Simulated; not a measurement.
## B5N4: single-point calculation

B5N4 (slab, 9 atoms in the cell), computed with DFT, PBE, dispersion d3bj, plane waves, PAW, spin-polarised.

The structure derives from an entry of the Crystallography Open Database.

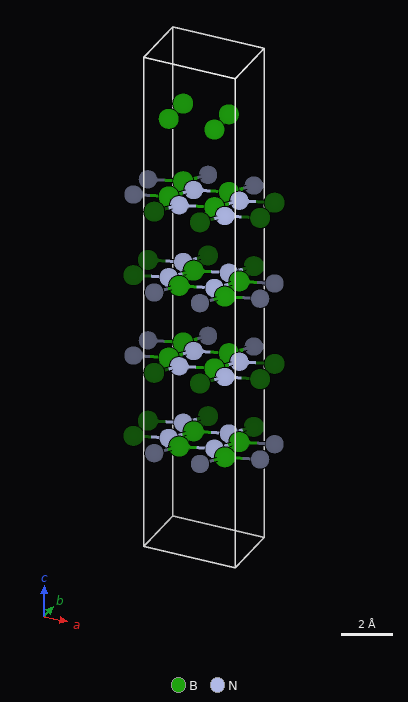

*The structure (ball-and-stick view of the 2 × 2 repeat of the cell, with the vacuum cut short, seen slightly off an axis; neighbours outside the cell are drawn fainter). An atom can appear more than once, as a periodic image.*

### Input file
```yaml
crystal:
  lattice:
    - [2.5064381127, 0.0, 0.0]
    - [-1.2532190563, 2.1706390786, 0.0]
    - [0.0, 0.0, 28.925271178]
  atoms:
    - { symbol: B, position: [0.6666666667, 0.3333333333, 0.2938606849] }
    - { symbol: "N", position: [0.3333333333, 0.6666666667, 0.2938606849] }
    - { symbol: B, position: [0.3333333333, 0.6666666667, 0.4082389981] }
    - { symbol: "N", position: [0.6666666667, 0.3333333333, 0.4082389981] }
    - { symbol: B, position: [0.6666666667, 0.3333333333, 0.5227014635] }
    - { symbol: "N", position: [0.3333333333, 0.6666666667, 0.5226930553] }
    - { symbol: B, position: [0.3333333333, 0.6666666667, 0.6377628593] }
    - { symbol: "N", position: [0.6666666667, 0.3333333333, 0.6374961399] }
    - { symbol: B, position: [0.3333333333, 0.6666666667, 0.7482484], spin: 1.0 }
basis:
  ecutwfc: 420
  xc_grid: 3
kpoints:
  mp_grid: { grid: [10, 10, 1], shift: [0.5, 0.5, 0.0] }
hamiltonian:
  xc: pbe
  dispersion: d3bj
scf:
  occupations: { method: gaussian, width: 0.05 }
output:
  forces: true
  eigenvalues: true
magnetization:
  spin_polarized: true
efield:
  axis: 3
  dipole_correction: true
  ramp_width: 0.04
```

Run on 2 threads of Arm Neoverse V2, 24 GiB of memory available, shared host.

Command:
```bash
dft run input.yaml --threads 2 --pin off --max-ram 5120MiB --backend cpu --events-out ev --progress --plain --runs-dir out
```

### The program's output
```
Warning: crystal.symmetry: narrowed to the stabiliser of the k-point mesh — unitary ops 6 → 2; excluded 4 operations that carry a point of the 10×10×1 mesh (shift [0.5, 0.5, 0]) off the mesh (the run samples exactly the mesh kpoints.mp_grid names, as under crystal.symmetry.detect: false, and its converged state has the mesh's symmetry, not the crystal's; ε∞, the Born charges and the force constants of a linear response (`dielectric:` by the response, `phonons.method: dfpt`) are averaged over those of the crystal's operations that the state keeps within a tolerance, where `mesh_tensors`, `unaveraged_element` or `gamma_mean_max_change_ev_ang2` stands beside them; a row that `dielectric.field_direction` solves alone is averaged likewise, with nothing beside; a Γ-centred mesh of equal divisions is mapped onto itself by every operation and keeps the whole group, as does a half-shifted one under kpoints.further_shifts: images)
Engine: dft, aarch64-unknown-linux-gnu
Pseudopotentials: kind: paw
Pseudopotential: B, paw, valence charge 3, recommended cutoff 420 eV (normal), B.paw
Pseudopotential: N, paw, valence charge 5, recommended cutoff 420 eV (normal), N.paw
Functional definition: PBE
  parameter kappa = 0.804
  parameter beta = 0.06672455060314922
  exchange = pbe_x(kappa = kappa, mu = beta*pi^2/3)
  correlation = pbe_c(beta = beta)
Crystal: 9 atoms, lattice volume = 157.370 Å³
Basis set: ecut = 420 eV, 3091 PW (Γ), exchange–correlation on 54×54×600 points (27 copies of the dense FFT grid, shifted against one another)
Bands: 27, of which v1, the nominal top of the filled ones, is band 18 counted from 1 (17 counted from 0)
Symmetry: 2 space group operations
k-points: 30 of 100 (time reversal used)
Non-local potential: B, projectors of the file, l = 0: 2, l = 1: 2, l = 2: 1
Non-local potential: N, projectors of the file, l = 0: 2, l = 1: 2, l = 2: 1
PAW form: soft (Blöchl's): semilocal exchange-correlation on the pseudo side does not see the compensation charge
PAW one-centre angular grid: B, 110 points (default); XC on 64 Gauss nodes
PAW one-centre angular grid: N, 110 points (default); XC on 64 Gauss nodes
Starting moments: Σ|m| = 1 μB on 1 of 9 sites
Initial wavefunctions: pseudopotential atomic-orbital guess
Functional: x = pbe(κ = 0.804, μ = 0.2195149727645171), c = pbe(β = 0.06672455060314922)
SCF iter   1: F=—  HF=-2330.031748 eV  |F-HF|=—  |Δ(HF+E_count)|=         —  Δρ=5.71e-2 (↑5.71e-2 ↓5.67e-2)  dr2=2.02e1  dr2_m=8.12e-2  M=0.389 μB ∫|m|=0.394 μB  β_m=0.30  ethr=3.10e-3  p=-0.000 e·Å  D=-6.74e-8 V/Å  ΔV_dip=0.00 eV  dr2_dipole=1.36e-2  V_vac-E_F(+/−)=5.86/5.86 eV  ⟨swp⟩=8.1  Hψ=9288  notcnv=0  defer=6
efield: sawtooth ramp at fractional position 0.0011 (placed from the atoms, in the widest stretch of the axis that holds none; the zero of the levels goes with the place), width 0.0400; the density the first Hamiltonian is built on has a dipole p = -0.000 e·Å; the dipole correction subtracts the counter field D = -6.74e-8 V/Å, which shifts the + side's vacuum level by +0.00 eV against the − side's; the planar-averaged density in the ramp window peaks in size at 2.3e-7 e/Å³
preconditioner: auto → Resta (q_TF=auto, 2.124 Å⁻¹)  ε∞=2.2  [insulator: Δε(μ)=0.084 eV  Ē_g=15.381 eV  σ=0.050 eV  W_gap=0.59  n_scr=18 (ndim 8)  ℏωp=17.0 eV  f_vac=0.414  D(μ)=0.76/eV (n_scr^D=8)  ε∞_Penn≈2.2  vacuum switching on, ρ_ref=1.7e-2 e/Å³]
spin=Collinear: Resta preconditioning applied to the charge; magnetization (m = ρ↑ − ρ↓) channel mixes plain (no charge-response kernel on spin).
SCF iter   2: F=—  HF=-2324.894320 eV  |F-HF|=—  |Δ(HF+E_count)|=    5.14e0  Δρ=2.91e-2 (↑2.91e-2 ↓2.89e-2)  dr2=4.99e0  dr2_m=5.36e-2  M=0.320 μB ∫|m|=0.321 μB  β_m=0.30  ethr=3.10e-3  p=0.015 e·Å  D=1.67e-2 V/Å  ΔV_dip=-0.48 eV  dr2_dipole=9.54e-6  V_vac-E_F(+/−)=5.60/6.08 eV  ⟨swp⟩=3.0  Hψ=3750  notcnv=0  defer=194  κ⁻¹=1.0e0(r=1)
preconditioner: auto → LDOS  [metal: Δε(μ)=0.011 eV  Ē_g=14.978 eV  σ=0.050 eV  W_gap=0.12  n_scr=18 (ndim 8)  ℏωp=17.5 eV  f_vac=0.416  D(μ)=1.34/eV (n_scr^D=10)]
spin=Collinear: LDOS preconditioning applied to the charge; magnetization (m = ρ↑ − ρ↓) channel mixes plain (no charge-response kernel on spin).
SCF iter   3: F=—  HF=-2323.356563 eV  |F-HF|=—  |Δ(HF+E_count)|=    1.54e0  Δρ=1.43e-2 (↑1.42e-2 ↓1.43e-2)  dr2=6.89e-1  dr2_m=3.84e-2  M=0.245 μB ∫|m|=0.246 μB  β_m=0.30  ethr=3.10e-3  p=0.005 e·Å  D=6.30e-3 V/Å  ΔV_dip=-0.18 eV  dr2_dipole=1.60e-3  V_vac-E_F(+/−)=5.40/5.58 eV  ⟨swp⟩=3.1  Hψ=3703  notcnv=0  defer=186  κ⁻¹=2.6e-2(r=2)
SCF iter   4: F=—  HF=-2323.193111 eV  |F-HF|=—  |Δ(HF+E_count)|=   1.63e-1  Δρ=4.95e-3 (↑4.91e-3 ↓4.95e-3)  dr2=2.40e-2  dr2_m=2.43e-2  M=0.200 μB ∫|m|=0.201 μB  β_m=0.30  ethr=1.97e-3  p=-0.011 e·Å  D=-1.28e-2 V/Å  ΔV_dip=0.37 eV  dr2_dipole=3.29e-4  V_vac-E_F(+/−)=5.24/4.87 eV  ⟨swp⟩=3.6  Hψ=3587  notcnv=0  defer=176  κ⁻¹=2.0e-4(r=3)
SCF iter   5: F=—  HF=-2323.217290 eV  |F-HF|=—  |Δ(HF+E_count)|=   2.42e-2  Δρ=3.36e-3 (↑3.31e-3 ↓3.36e-3)  dr2=6.37e-3  dr2_m=1.41e-2  M=0.183 μB ∫|m|=0.184 μB  β_m=0.30  ethr=6.84e-5  p=-0.014 e·Å  D=-1.56e-2 V/Å  ΔV_dip=0.45 eV  dr2_dipole=1.96e-4  V_vac-E_F(+/−)=5.18/4.73 eV  ⟨swp⟩=2.3  Hψ=2092  notcnv=0  defer=176  κ⁻¹=1.7e-4(r=4)
SCF iter   6: F=—  HF=-2323.230530 eV  |F-HF|=—  |Δ(HF+E_count)|=   1.32e-2  Δρ=2.76e-3 (↑2.69e-3 ↓2.76e-3)  dr2=6.22e-4  dr2_m=1.06e-2  M=0.144 μB ∫|m|=0.144 μB  β_m=0.30  ethr=1.82e-5  p=-0.016 e·Å  D=-1.85e-2 V/Å  ΔV_dip=0.53 eV  dr2_dipole=4.67e-5  V_vac-E_F(+/−)=5.18/4.65 eV  ⟨swp⟩=3.1  Hψ=2631  notcnv=0  defer=176  κ⁻¹=3.3e-5(r=5)
SCF iter   7: F=—  HF=-2323.239874 eV  |F-HF|=—  |Δ(HF+E_count)|=   9.34e-3  Δρ=2.39e-3 (↑2.39e-3 ↓2.37e-3)  dr2=1.33e-4  dr2_m=8.14e-3  M=0.107 μB ∫|m|=0.108 μB  β_m=0.30  ethr=1.78e-6  p=-0.018 e·Å  D=-2.02e-2 V/Å  ΔV_dip=0.58 eV  dr2_dipole=3.09e-6  V_vac-E_F(+/−)=5.16/4.58 eV  ⟨swp⟩=2.5  Hψ=2473  notcnv=0  defer=173  κ⁻¹=7.3e-6(r=6)
SCF iter   8: F=—  HF=-2323.246735 eV  |F-HF|=—  |Δ(HF+E_count)|=   6.86e-3  Δρ=2.07e-3 (↑2.07e-3 ↓1.96e-3)  dr2=2.15e-4  dr2_m=5.80e-3  M=0.076 μB ∫|m|=0.081 μB  β_m=0.44  ethr=3.81e-7  p=-0.018 e·Å  D=-2.03e-2 V/Å  ΔV_dip=0.59 eV  dr2_dipole=1.73e-6  V_vac-E_F(+/−)=5.16/4.58 eV  ⟨swp⟩=2.1  Hψ=1933  notcnv=0  defer=172
Mixer restart at iter 8: flushing history
spin-set hold released at iteration 8 (site moments contracting): the magnetisation degrees of freedom join the quasi-Newton model from the next iteration; the mixer history was flushed
SCF iter   9: F=—  HF=-2323.253694 eV  |F-HF|=—  |Δ(HF+E_count)|=   6.96e-3  Δρ=1.47e-3 (↑1.47e-3 ↓1.39e-3)  dr2=2.23e-4  dr2_m=2.92e-3  M=0.049 μB ∫|m|=0.055 μB  β_m=0.65  ethr=3.81e-7  p=-0.018 e·Å  D=-2.03e-2 V/Å  ΔV_dip=0.59 eV  dr2_dipole=1.83e-6  V_vac-E_F(+/−)=5.18/4.59 eV  ⟨swp⟩=2.3  Hψ=2060  notcnv=0  defer=172
density mixer auto → msr1: gapped (density of states about μ 0.23 of a free-electron gas's, 18 screened modes)
SCF iter  10: F=—  HF=-2323.258980 eV  |F-HF|=—  |Δ(HF+E_count)|=   5.29e-3  Δρ=3.69e-4 (↑3.69e-4 ↓3.20e-4)  dr2=1.57e-5  dr2_m=1.67e-4  M=0.015 μB ∫|m|=0.018 μB  β_m=0.70  ethr=3.81e-7  p=-0.018 e·Å  D=-2.10e-2 V/Å  ΔV_dip=0.61 eV  dr2_dipole=1.03e-6  V_vac-E_F(+/−)=5.29/4.68 eV  ⟨swp⟩=3.1  Hψ=3300  notcnv=0  defer=169
SCF iter  11: F=—  HF=-2323.259307 eV  |F-HF|=—  |Δ(HF+E_count)|=   3.27e-4  Δρ=3.99e-5 (↑3.30e-5 ↓3.99e-5)  dr2=6.83e-6  dr2_m=1.52e-6  M=0.027 μB ∫|m|=0.029 μB  β_m=0.72  ethr=4.48e-8  p=-0.018 e·Å  D=-2.12e-2 V/Å  ΔV_dip=0.61 eV  dr2_dipole=4.70e-7  V_vac-E_F(+/−)=5.29/4.67 eV  ⟨swp⟩=2.6  Hψ=2536  notcnv=0  defer=174
SCF iter  12: F=—  HF=-2323.259309 eV  |F-HF|=—  |Δ(HF+E_count)|=   2.17e-6  Δρ=2.72e-5 (↑2.72e-5 ↓1.79e-5)  dr2=2.61e-6  dr2_m=5.81e-7  M=0.028 μB ∫|m|=0.030 μB  β_m=0.86  ethr=1.95e-8  p=-0.019 e·Å  D=-2.13e-2 V/Å  ΔV_dip=0.62 eV  dr2_dipole=2.93e-7  V_vac-E_F(+/−)=5.29/4.67 eV  ⟨swp⟩=2.2  Hψ=1938  notcnv=0  defer=174
SCF iter  13: F=—  HF=-2323.259311 eV  |F-HF|=—  |Δ(HF+E_count)|=   1.88e-6  Δρ=1.81e-5 (↑1.81e-5 ↓1.56e-5)  dr2=2.21e-6  dr2_m=1.84e-7  M=0.027 μB ∫|m|=0.029 μB  β_m=0.66  ethr=7.46e-9  p=-0.019 e·Å  D=-2.17e-2 V/Å  ΔV_dip=0.63 eV  dr2_dipole=4.48e-8  V_vac-E_F(+/−)=5.30/4.67 eV  ⟨swp⟩=2.0  Hψ=2249  notcnv=0  defer=174
iter 14 did not close the SCF: its close was put off for a magnetic moment that had not settled (scf_convergence_deferred on its scf_iter line)
SCF iter  14: F=-2323.259312 eV  HF=-2323.259311 eV  |F-HF|=1.69e-7  |Δ(HF+E_count)|=   1.73e-7  Δρ=8.10e-6 (↑8.10e-6 ↓6.18e-6)  dr2=6.46e-8  dr2_m=6.72e-8  M=0.026 μB ∫|m|=0.028 μB  β_m=0.71  ethr=2.86e-10  p=-0.019 e·Å  D=-2.15e-2 V/Å  ΔV_dip=0.62 eV  dr2_dipole=3.05e-8  V_vac-E_F(+/−)=5.30/4.67 eV  ⟨swp⟩=15.0  Hψ=11826  notcnv=0
iter 15 did not close the SCF: its close was put off for a magnetic moment that had not settled (scf_convergence_deferred on its scf_iter line)
SCF iter  15: F=-2323.259312 eV  HF=-2323.259312 eV  |F-HF|=9.95e-8  |Δ(HF+E_count)|=   3.15e-7  Δρ=6.08e-6 (↑6.08e-6 ↓5.34e-6)  dr2=3.71e-8  dr2_m=4.29e-8  M=0.026 μB ∫|m|=0.028 μB  β_m=0.70  ethr=1.84e-10  p=-0.019 e·Å  D=-2.17e-2 V/Å  ΔV_dip=0.63 eV  dr2_dipole=3.00e-9  V_vac-E_F(+/−)=5.30/4.67 eV  ⟨swp⟩=4.9  Hψ=6403  notcnv=0
iter 16 did not close the SCF: its close was put off for a magnetic moment that had not settled (scf_convergence_deferred on its scf_iter line)
SCF iter  16: F=-2323.259312 eV  HF=-2323.259312 eV  |F-HF|=6.88e-8  |Δ(HF+E_count)|=   2.56e-7  Δρ=4.20e-6 (↑3.98e-6 ↓4.20e-6)  dr2=2.91e-9  dr2_m=2.37e-8  M=0.026 μB ∫|m|=0.028 μB  β_m=0.71  ethr=1.06e-10  p=-0.019 e·Å  D=-2.16e-2 V/Å  ΔV_dip=0.63 eV  dr2_dipole=5.22e-11  V_vac-E_F(+/−)=5.30/4.67 eV  ⟨swp⟩=4.1  Hψ=6113  notcnv=0
iter 17 did not close the SCF: its close was put off for a magnetic moment that had not settled (scf_convergence_deferred on its scf_iter line)
SCF iter  17: F=-2323.259312 eV  HF=-2323.259312 eV  |F-HF|=3.55e-8  |Δ(HF+E_count)|=   1.37e-7  Δρ=3.03e-6 (↑2.83e-6 ↓3.03e-6)  dr2=9.88e-10  dr2_m=1.23e-8  M=0.026 μB ∫|m|=0.027 μB  β_m=0.85  ethr=8.30e-12  p=-0.019 e·Å  D=-2.16e-2 V/Å  ΔV_dip=0.63 eV  dr2_dipole=4.85e-11  V_vac-E_F(+/−)=5.30/4.67 eV  ⟨swp⟩=3.0  Hψ=5461  notcnv=0
iter 18 did not close the SCF: its close was put off for a magnetic moment that had not settled (scf_convergence_deferred on its scf_iter line)
SCF iter  18: F=-2323.259312 eV  HF=-2323.259312 eV  |F-HF|=3.69e-9  |Δ(HF+E_count)|=   1.72e-7  Δρ=9.31e-7 (↑8.36e-7 ↓9.31e-7)  dr2=7.33e-9  dr2_m=6.44e-10  M=0.025 μB ∫|m|=0.026 μB  β_m=0.76  ethr=2.82e-12  p=-0.019 e·Å  D=-2.16e-2 V/Å  ΔV_dip=0.63 eV  dr2_dipole=1.69e-11  V_vac-E_F(+/−)=5.30/4.67 eV  ⟨swp⟩=2.1  Hψ=6131  notcnv=0
iter 19 did not close the SCF: its close was put off for a magnetic moment that had not settled (scf_convergence_deferred on its scf_iter line)
SCF iter  19: F=-2323.259312 eV  HF=-2323.259312 eV  |F-HF|=1.16e-9  |Δ(HF+E_count)|=   5.83e-9  Δρ=3.94e-7 (↑3.94e-7 ↓3.94e-7)  dr2=1.85e-9  dr2_m=6.17e-11  M=0.025 μB ∫|m|=0.026 μB  β_m=0.62  ethr=2.82e-12  p=-0.019 e·Å  D=-2.17e-2 V/Å  ΔV_dip=0.63 eV  dr2_dipole=1.59e-10  V_vac-E_F(+/−)=5.30/4.67 eV  ⟨swp⟩=1.7  Hψ=5307  notcnv=0
SCF iter  20: F=-2323.259312 eV  HF=-2323.259312 eV  |F-HF|=4.23e-10  |Δ(HF+E_count)|=  3.72e-10  Δρ=1.86e-7 (↑1.86e-7 ↓1.50e-7)  dr2=5.87e-11  dr2_m=3.16e-11  M=0.025 μB ∫|m|=0.026 μB  ethr=2.82e-12  p=-0.019 e·Å  D=-2.16e-2 V/Å  ΔV_dip=0.63 eV  dr2_dipole=5.44e-14  V_vac-E_F(+/−)=5.30/4.67 eV  ⟨swp⟩=1.6  Hψ=4622  notcnv=0
SCF 1 converged in 20 iterations: F = -2323.259312 eV  dr2 = 5.87e-11
  greatest PAW one-centre occupation: 0.798 electrons in one spin orbital (limit 2), on the N atom at site 7 (counted from 0), in its partial waves of l = 0
```

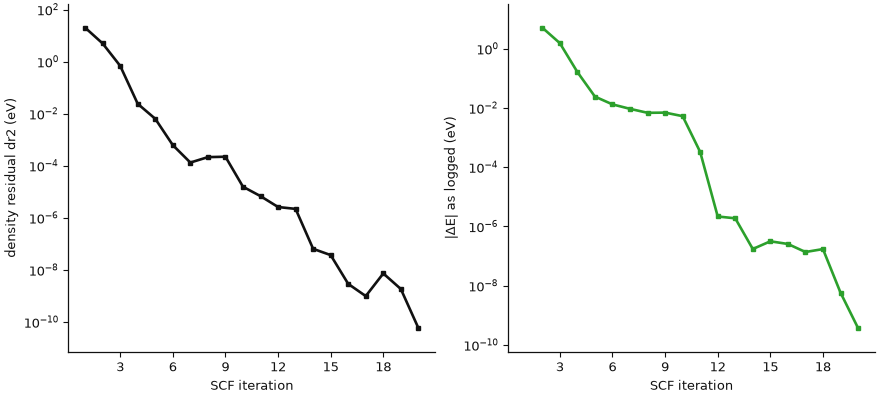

*Convergence of the self-consistent field: density residual dr2 and size of the energy change against the SCF iteration.*

The residual comes down, with one marked jump up, by a factor of about 7, at step 18.

```
SCF converged after 20 iterations
Magnetization: 0.0246 μB (17.5123 up, 17.4877 down)
Absolute magnetization: 0.0264 μB (∫|ρ↑−ρ↓|, with the PAW one-centre terms)
Spin contamination: 0.0000 ħ² per cell (⟨S²⟩ above its minimum at these occupations)
Per-site moments (μB) at R_I (Å): [(6.229141453805747e-9, 0.596925746616612), (5.5987866044828425e-9, 0.596925746616612), (3.329047788660241e-8, 0.596925746616612), (5.262992543851166e-7, 0.596925746616612), (6.730161132786101e-7, 0.596925755047213), (1.4847455986398602e-5, 0.596925755047213), (1.4164671876452708e-5, 0.5969342297950518), (0.0004358040424828076, 0.5969342297950518), (0.012087024039562098, 1.033905721485958)]
Free energy (F): -2323.259312 eV
Harris-Foulkes:  -2323.259312 eV  (|F-HF|=4.23e-10)
Internal energy: -2323.258515 eV  (E = F + TS)
E sigma→0 (E₀):  -2323.258914 eV
Entropy (-TS):   -0.000797 eV (-0.089 meV/atom)
Fermi energy:    0.783853 eV
Dipole field:    D = -0.021646 V/Å  (p = -0.018825 e·Å, saw-weighted, corrected)
Work function:   Φ+ = 5.2988 eV   Φ− = 4.6727 eV
Levels:          The Fermi level and band energies are counted from a zero that moves with the ramp; work functions are not
--- Per-component energies (eV) ---
  E_band       = -250.164665
  E_kinetic    = 765.401047
  E_local      = -25434.493840  (includes V_loc(G=0)·N_el)
  E_nonlocal   = 245.847193
  E_hartree    = 12377.926989
  E_xc         = -395.510480
  E_vxc        = -488.529937  (∫ρ·V_xc dr)
  E_paw        = -905.334430  (= ΣΔE_a)
  E_vpaw       = -93.559165  (= ΣTr[D̂ρ^β])
  E_aug_tail   = 0.000404  (compensation charges beyond the density's cutoff)
  E_efield     = 0.000204  (sawtooth field / dipole correction)
  E_vefield    = -0.683958  (∫n·V_field dr)
  E_ewald      = 11024.170777
  E_disp       = -1.266379  (pairwise vdW)
  E_smearing   = -0.000797  (= −TS)
  E_closure    = -0.000000  (closes the sum)
  Σ components = -2323.259312   (vs F -2323.259312, Δ=0.00e0)
--- Forces (eV/Å), atoms counted from 1 ---
  atom   1  B      0.00001449    -0.00000837     0.02107955
  atom   2  N     -0.00001762     0.00001017    -0.02851999
  atom   3  B     -0.00003750     0.00002165     0.00383242
  atom   4  N      0.00004231    -0.00002443     0.00288405
  atom   5  B      0.00008611    -0.00004972    -0.00215255
  atom   6  N     -0.00012520     0.00007229     0.00483873
  atom   7  B      0.00113409    -0.00065476    -0.00933502
  atom   8  N     -0.00048627     0.00028075     0.01058424
  atom   9  B     -0.00061036     0.00035239    -0.00320125
  max |Σ_I F_I| component: 1.02e-5 eV/Å
--- Band table (eV; the first three rows and the last of 60) ---
  k-point 0 ↑: bands = ["-18.0274", "-17.9599", "-17.8649", "-17.7837", "-7.9809", "-6.2417", "-5.7662", "-5.1400", "-4.5489", "-2.3670", "-2.3269", "-2.3125", "-2.3016", "-2.0634", "-2.0272", "-2.0102", "-1.9960", "-0.3980", "4.8355", "5.6625", "5.8437", "6.4997", "6.9921", "7.9629", "8.4303", "8.9651", "9.2954"]
  k-point 1 ↑: bands = ["-17.5513", "-17.4878", "-17.3978", "-17.3211", "-7.3288", "-5.5879", "-5.1320", "-4.5360", "-4.0196", "-3.9493", "-3.9266", "-3.8980", "-3.8572", "-2.8448", "-2.8112", "-2.7899", "-2.7733", "0.2529", "5.6135", "6.3815", "6.5837", "7.0982", "7.2729", "7.6584", "8.5020", "8.5528", "8.7984"]
  k-point 2 ↑: bands = ["-16.7445", "-16.6886", "-16.6083", "-16.5405", "-6.2120", "-6.0676", "-6.0478", "-6.0333", "-6.0140", "-4.4490", "-4.0127", "-3.7299", "-3.6983", "-3.6740", "-3.6547", "-3.4460", "-2.9360", "1.3487", "4.4564", "6.8733", "7.2954", "7.5888", "7.6148", "7.8158", "7.9265", "8.2999", "8.3677"]
  k-point 29 ↓: bands = ["-15.1670", "-15.1360", "-15.0946", "-15.0627", "-9.1013", "-9.0727", "-9.0426", "-9.0171", "-4.5200", "-4.4898", "-4.4628", "-4.4421", "-2.9735", "-2.0244", "-1.7203", "-1.3600", "-1.0650", "-0.4401", "3.3317", "4.2623", "4.5811", "5.0064", "5.3534", "6.9939", "9.0925", "9.3284", "9.4863"]
```

### Key numbers

```json
{"quantity": "outcome", "value": "converged"}
{"quantity": "electrons treated", "value": "35"}
{"quantity": "free energy", "value": "−2323.2593 eV"}
{"quantity": "Fermi energy", "value": "0.784 eV"}
{"quantity": "gap on the k-point mesh", "value": "none (metallic)"}
{"quantity": "net moment of the cell", "value": "0.02 μB"}
{"quantity": "integrated absolute moment", "value": "0.03 μB"}
{"quantity": "largest force (length of the vector)", "value": "0.029 eV/Å"}
{"quantity": "wall time", "value": "29 s (CPU time 57 s)"}
{"quantity": "peak memory", "value": "0.52 GiB"}
```

### Remarks

Settings chosen away from the usual ones: basis.xc_grid set to 3; kpoints.mp_grid.shift set to [0.5, 0.5, 0.0]; kpoints.mp_grid.grid set to [10, 10, 1] (from [12, 12, 1]). These settings are looser than, or depart from, a standard set-up, so the numbers are not reference values for this system. The program warns: the k-point mesh lowers the symmetry that the run can use.
